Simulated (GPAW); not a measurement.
# A resonance of the Cu K edge of CuSe (P4/nmm) against bond length

The cell was scaled uniformly, with the atoms at fixed fractional places, and the Cu K spectrum of atom 3 (4 Se at 2.41 Å (tetrahedral, site symmetry -4m2) at V × 1) was computed each time (GPAW, LDA, excited-electron core hole (neutral cell), 16-atom cell with 7.5 Å between holes, 3×3×3 k points, dipole transitions, Gaussian full width 1.55 eV up to 4 eV, rising linearly to 3.5 eV at 25 eV). One of the maxima over 12 eV that can be followed through the series is drawn at random; its energy counts from each run's own zero, the lowest empty level, and is refined by a parabola through three grid points.

| volume | nearest distance R (Å) | maximum (eV) |
| --- | --- | --- |
| V × 0.91 | 2.340 | 15.14 |
| V × 0.94 | 2.365 | ? |
| V × 0.97 | 2.390 | 14.59 |
| V × 1 | 2.415 | 14.33 |

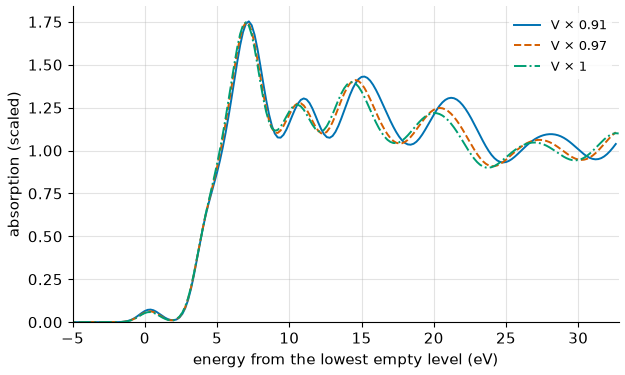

The spectra of the runs whose value is given.

Q: A scattering resonance should follow E = a + b/R². Fit this to the given rows and predict the maximum at V × 0.94.

With x = 1/R²: 0.18263, 0.17507 and 0.17146 Å⁻², mean 0.17639; the mean of E is 14.687 eV. Σ(x − x̄)(E − Ē) = 0.004715 and Σ(x − x̄)² = 6.498e-05, so b = 72.6 eV Å² and a = 14.687 − 72.6 × 0.17639 = 1.89 eV. The line passes the given rows within 0.00 eV. At R = 2.365 Å, x = 0.17879 and E = 14.86 eV. The run gives 14.86 eV: the interpolation misses by +0.00 eV, against a total move of 0.81 eV over the series. The offset a shouldn't be read as the rule's energy origin: the zero itself moves with volume. Over so small a range of R any smooth trend fits this form. The script folds with a Gaussian, whereas the core hole's own line is a Lorentzian, so the onset is too steep and the first peak too high. The unit cell's mesh shows no gap over 0.35 eV. That is right for a metallic compound; for a small-gap or correlated insulator it would be the fault of the functional or of the assumed magnetic order, and the hole would be screened too well.

Wall times in the study that this comes from, which may hold more runs than are used here (GPAW, LDA, CuSe, cutoff 430 eV), all on 4 MPI ranks of Arm Neoverse V2, shared host:

| run | atoms | k-mesh | spectrum's k-mesh | empty bands | core hole | wall time |
| --- | --- | --- | --- | --- | --- | --- |
| SCF | 4 | 7×7×5 | – | – | – | 7.9 s |
| core-level spectrum | 16 | 3×3×3 | 3×3×3 | 187 | XCH | 3.6 min |
| core-level spectrum | 16 | 3×3×3 | 3×3×3 | 170 | XCH | 2.8 min |
| core-level spectrum | 16 | 3×3×3 | 3×3×3 | 176 | XCH | 4.1 min |
| core-level spectrum | 16 | 3×3×3 | 3×3×3 | 181 | XCH | 4.3 min |

[Hosts, paths, dates, database ids (printed as entryN), source tags and the programs' standing remarks are cut or masked in the printed files.]

[Lists of maxima count a maximum above −3 eV only where it reaches 4 % of the highest in the window and stands out from its surroundings by 2 % of it (1.5 % where it reaches 55 %); shoulders and weaker maxima are passed over, and of the rest the first, up to two pre-edge ones and the few strongest are named.]
